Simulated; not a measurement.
Run report: BN, single-point calculation

The run: single-point calculation of BN (2 atoms in the cell). Method and program: DFT, r2SCAN, plane waves, PAW, no spin polarisation.

The structure derives from a Materials Project entry. The geometry comes from this level: r2scan-rvv10.

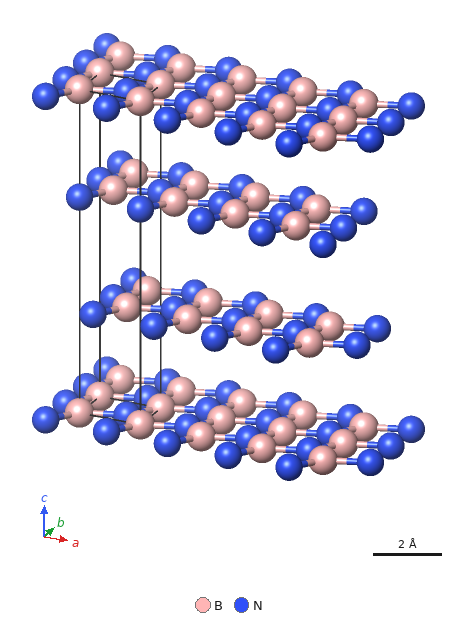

Figure 1. The input geometry (ball-and-stick view of the cell 3 times as large as that of the calculation, set on its symmetry axes, repeated 4 × 2 × 1, seen slightly off an axis; bonded neighbours outside the cell are drawn too). Near neighbours in the crystal (not all of them lie inside the picture): B has 3 N at 1.44 Å; N has 3 B at 1.44 Å.

Results in brief

| quantity | value |
| --- | --- |
| outcome | converged |
| space group (tolerance 0.01 Å) | R3m (160) |
| electrons treated | 8 |
| free energy | −544.1208 eV |
| Fermi energy | 4.694 eV |
| gap on the k-point mesh | 4.73 eV |
| pressure | 0.64 GPa |
| largest force (length of the vector) | 0.002 eV/Å |
| hardware | 2 threads of Intel Xeon (Granite Rapids), 64 GiB of memory available, shared host |
| wall time | 2.1 s (CPU time 4 s) |
| peak memory | 0.39 GiB |

The input
```yaml
crystal:
  lattice:
    - [1.2501241111, 0.7217594921, 3.2533304074]
    - [-1.2501241111, 0.7217594921, 3.2533304074]
    - [0.0, -1.4435189842, 3.2533304074]
  atoms:
    - { symbol: B, position: [0.9996880824, 0.9996880824, 0.9996880824] }
    - { symbol: "N", position: [0.3327449176, 0.3327449176, 0.3327449176] }
kpoints:
  mp_grid: { grid: [12, 12, 12] }
  band_path:
    path:
      - [0.0, 0.0, 0.0]
      - [-0.5, -0.5, -0.5]
      - [-0.5, -0.1994790219, -0.8005209781]
      - [-0.1994790219, 0.1994790219, -0.5]
      - [0.0, 0.0, -0.5]
      - [0.0, 0.3497395109, -0.3497395109]
      - [-0.3497395109, 0.0, -0.6502604891]
      - [-0.5, 0.0, -0.5]
      - [-0.010417, 0.294271, -0.322917]
      - [0.0, 0.5, 0.5]
      - [-0.1595832175, 0.1595832175, -0.5]
    npoints: 1
hamiltonian:
  xc: r2scan
scf:
  occupations: { method: fixed }
  n_extra_bands: 4
output:
  forces: true
  stress: true
  eigenvalues: true
```

Launched with:
```bash
dft run input.yaml --threads 2 --pin off --max-ram 3686MiB --backend cpu --events-out ev --progress --plain --runs-dir out
```

Output
```
basis.fft_grid_basis auto: the FFT boxes are laid along the combinations [[1, 0, -1], [0, 1, -1], [0, 0, 1]] of the cell's own vectors, 2.500, 2.500 and 3.559 Å long. The dense box has 20×20×27 points. Along the cell's own vectors, as sized, it would have 27×27×27, 1.82 times as many. Of the 6 symmetry operations that the crystal satisfies within crystal.symmetry.tolerance (time reversal apart; of a slab, those that keep its plane) the dense box along the cell's own vectors carries 6, and the one as laid loses 4 of those. basis.fft_grid_basis: typed keeps the cell's own vectors: state it where this run's energies or levels are differenced outside the engine with another run's, or held beside a run that keeps those vectors.
scf.n_extra_bands = 4 over 4 filled bands (N_el = 8.0): the run solves 8 bands
Engine: dft, x86_64-unknown-linux-gnu
Pseudopotentials: kind: paw
Pseudopotential: B, paw, valence charge 3, recommended cutoff 500 eV (meta_gga), B.paw
Pseudopotential: N, paw, valence charge 5, recommended cutoff 500 eV (meta_gga), N.paw
Functional definition: r2SCAN
  parameter k0 = 0.174
  parameter k1 = 0.065
  parameter a1 = 4.9479
  exchange = r2scan_x(k0 = k0, k1 = k1, a1 = a1)
  correlation = r2scan_c
Crystal: 2 atoms, lattice volume = 17.613 Å³
Basis set: ecut = 500 eV, 449 PW (Γ), FFT grids on a1−a3, a2−a3, a3, exchange–correlation on 80×80×108 points (64 copies of the dense FFT grid, shifted against one another)
Bands: 8, of which v1, the nominal top of the filled ones, is band 4 counted from 1 (3 counted from 0)
Symmetry: 6 space group operations
Space group: R3m (ITA 160), of the structure as read, at distance tolerance 2.6e-5 Å
k-points: 189 of 1728 (time reversal used)
Non-local potential: B, projectors of the file, l = 0: 2, l = 1: 2, l = 2: 1
Non-local potential: N, projectors of the file, l = 0: 2, l = 1: 2, l = 2: 1
PAW form: soft (Blöchl's): semilocal exchange-correlation on the pseudo side does not see the compensation charge
PAW frozen core: B, regenerated for the run's functional (the file was generated under x = pbe(κ = 0.804, μ = 0.2195149727645171), c = pbe(β = 0.06672455060314922))
PAW frozen core: N, regenerated for the run's functional (the file was generated under x = pbe(κ = 0.804, μ = 0.2195149727645171), c = pbe(β = 0.06672455060314922))
PAW one-centre angular grid: B, 302 points (default); XC on 160 Gauss nodes
PAW one-centre angular grid: N, 302 points (default); XC on 160 Gauss nodes
Initial density: superposition of atomic densities (neutral atoms: chi_scale 0, normalization atom), corrected by the library's trained network
Initial wavefunctions: pseudopotential atomic-orbital guess
Functional: x = r2scan, c = r2scan; τ floored in thin density (d = 2e-4 eV/Å³)
SCF iter   1: F=—  HF=-544.055358 eV  |F-HF|=—  |Δ(HF+E_count)|=         —  Δρ=8.66e-3  dr2=9.54e-3  dr2_τ=3.47e-1  ethr=1.77e-3  ⟨swp⟩=4.9  Hψ=9540  notcnv=0  defer=261
preconditioner: auto → none  [insulator: Δε(μ)=4.759 eV  Ē_g=19.872 eV  n_scr=2 (ndim 8)  ℏωp=25.0 eV  f_vac=0.000  ε∞_Penn≈2.6]
SCF iter   2: F=—  HF=-544.120926 eV  |F-HF|=—  |Δ(HF+E_count)|=   6.56e-2  Δρ=5.18e-3  dr2=2.01e-3  dr2_τ=1.57e-4  ethr=1.19e-4  ⟨swp⟩=2.0  Hψ=4166  notcnv=0  defer=370
SCF iter   3: F=—  HF=-544.120813 eV  |F-HF|=—  |Δ(HF+E_count)|=   1.13e-4  Δρ=9.59e-4  dr2=1.17e-4  dr2_τ=5.39e-5  ethr=2.51e-5  ⟨swp⟩=3.0  Hψ=2656  notcnv=0  defer=371
SCF iter   4: F=—  HF=-544.120802 eV  |F-HF|=—  |Δ(HF+E_count)|=   1.08e-5  Δρ=2.85e-4  dr2=1.06e-5  dr2_τ=8.81e-7  ethr=1.46e-6  ⟨swp⟩=2.3  Hψ=2373  notcnv=0  defer=371
SCF iter   5: F=—  HF=-544.120800 eV  |F-HF|=—  |Δ(HF+E_count)|=   2.43e-6  Δρ=9.88e-5  dr2=9.73e-7  dr2_τ=9.46e-8  ethr=1.33e-7  ⟨swp⟩=2.2  Hψ=2218  notcnv=0  defer=8
SCF iter   6: F=—  HF=-544.120800 eV  |F-HF|=—  |Δ(HF+E_count)|=   3.30e-7  Δρ=3.81e-5  dr2=1.67e-7  dr2_τ=4.18e-9  ethr=1.25e-9  ⟨swp⟩=6.7  Hψ=8325  notcnv=0
SCF iter   7: F=-544.120800 eV  HF=-544.120800 eV  |F-HF|=4.33e-10  |Δ(HF+E_count)|=   2.01e-8  Δρ=7.34e-6  dr2=6.16e-9  dr2_τ=1.32e-10  ethr=1.25e-9  ⟨swp⟩=4.2  Hψ=4728  notcnv=0
SCF 1 converged in 7 iterations: F = -544.120800 eV  dr2 = 6.16e-9
  greatest PAW one-centre occupation: 0.806 electrons in one spin orbital (limit 2), on the N atom at site 1 (counted from 0), in its partial waves of l = 0
NSCF: frozen V_eff on 11 k-points
SCF converged after 7 iterations
Free energy (F): -544.120800 eV
Harris-Foulkes:  -544.120800 eV  (|F-HF|=4.33e-10)
Internal energy: -544.120800 eV  (E = F + TS)
E sigma→0 (E₀):  -544.120800 eV
Fermi energy:    4.694067 eV
--- Per-component energies (eV) ---
  E_band       = -22.033837
  E_kinetic    = 183.801752
  E_local      = -336.143982  (includes V_loc(G=0)·N_el)
  E_nonlocal   = 57.085484
  E_hartree    = 107.912000
  E_xc         = -91.071900
  E_vxc        = -126.275409  (∫ρ·V_xc dr)
  E_paw        = -209.847317  (= ΣΔE_a)
  E_vpaw       = -23.534501  (= ΣTr[D̂ρ^β])
  E_aug_tail   = 0.000021  (compensation charges beyond the density's cutoff)
  E_vtau       = 7.209425  (kinetic-family band-sum trace: ∫τ·v_τ [+ j·A + Jᵃ·Aᵃ] dr)
  E_ewald      = -255.808852
  E_core_change = -0.048007  (= ΣΔE_core)
  E_smearing   = -0.000000  (= −TS)
  E_closure    = -0.000000  (closes the sum)
  Σ components = -544.120800   (vs F -544.120800, Δ=0.00e0)
--- Forces (eV/Å), atoms counted from 1 ---
  atom   1  B      0.00000000     0.00000000     0.00178650
  atom   2  N      0.00000000    -0.00000000    -0.00181670
  max |Σ_I F_I| component: 3.02e-5 eV/Å
--- Stress (GPa, compression-positive) ---
        0.169957       0.000000       0.000000
        0.000000       0.169957      -0.000000
        0.000000      -0.000000       1.586341
  P = ⅓ Tr σ = 0.6421 GPa (6.421 kbar)
--- Band table (eV; the first three rows and the last of 189) ---
  k-point 0: bands = ["-14.1236", "0.6036", "3.4041", "3.4041", "10.4991", "17.2417", "17.2417", "19.1518"]
  k-point 1: bands = ["-13.9790", "0.7536", "2.8046", "3.1379", "10.7980", "17.1754", "17.8635", "18.6180"]
  k-point 2: bands = ["-13.5539", "1.1612", "1.3397", "2.4877", "11.5761", "16.9928", "17.2680", "19.5591"]
  k-point 188: bands = ["-13.7881", "-1.7713", "3.3779", "3.3779", "16.0391", "17.1409", "17.1409", "17.9636"]
```

File bands.tsv
```
# k_distance	band_0	band_1	band_2	band_3	band_4	band_5	band_6	band_7
# fermi_ev = 4.694067
# lock_threshold_ev = 1e-6
# [0, 0, 0] at k_distance = 0.000000
# [-0.5, -0.5, -0.5] at k_distance = 0.965654
# [-0.5, -0.1994790219, -0.8005209781] at k_distance = 2.476088
# [-0.1994790219, 0.1994790219, -0.5] at k_distance = 3.180383
# [0, 0, -0.5] at k_distance = 4.182974
# [0, 0.3497395109, -0.3497395109] at k_distance = 5.121687
# [-0.3497395109, 0, -0.6502604891] at k_distance = 5.781109
# [-0.5, 0, -0.5] at k_distance = 6.536325
# [-0.010417, 0.294271, -0.322917] at k_distance = 7.542441
# [0, 0.5, 0.5] at k_distance = 9.776539
# [-0.1595832175, 0.1595832175, -0.5] at k_distance = 12.200477
# levels_relative_to = fermi_ev
# free_energy_ev = -544.120800
# largest_residual_norms_ev = 3.150e-4 4.120e-4 3.954e-4 6.764e-4 1.067e-3 1.011e-3 1.356e-3 1.789e-3
0.000000	-18.817652	-4.090440	-1.289983	-1.289983	5.805071	12.547631	12.547631	14.457756
0.965654	-18.482189	-6.465351	-1.316148	-1.316148	11.345074	12.446783	12.446783	13.269528
2.476088	-14.949997	-8.206332	-7.136489	-0.462769	5.487246	13.194883	15.121648	17.195644
3.180383	-14.949997	-8.206332	-7.136489	-0.462769	5.487246	13.194883	15.121648	17.195644
4.182974	-15.507797	-9.304631	-4.189731	-0.529805	5.987053	10.722050	14.015266	16.228637
5.121687	-14.882318	-8.173893	-7.358755	-0.138015	5.267401	13.154360	14.797743	17.760747
5.781109	-14.882318	-8.173893	-7.358755	-0.138015	5.267401	13.154360	14.797743	17.760747
6.536325	-15.415990	-9.143828	-4.270626	-1.248593	4.733689	10.618023	15.432163	19.218903
7.542441	-14.954508	-8.263754	-7.177739	0.080833	5.507189	13.039951	13.915945	17.116706
9.776539	-15.415990	-9.143828	-4.270626	-1.248593	4.733689	10.618023	15.432163	19.218903
12.200477	-14.881974	-8.176396	-7.400018	0.034014	5.375507	12.689342	15.190969	17.063927
```
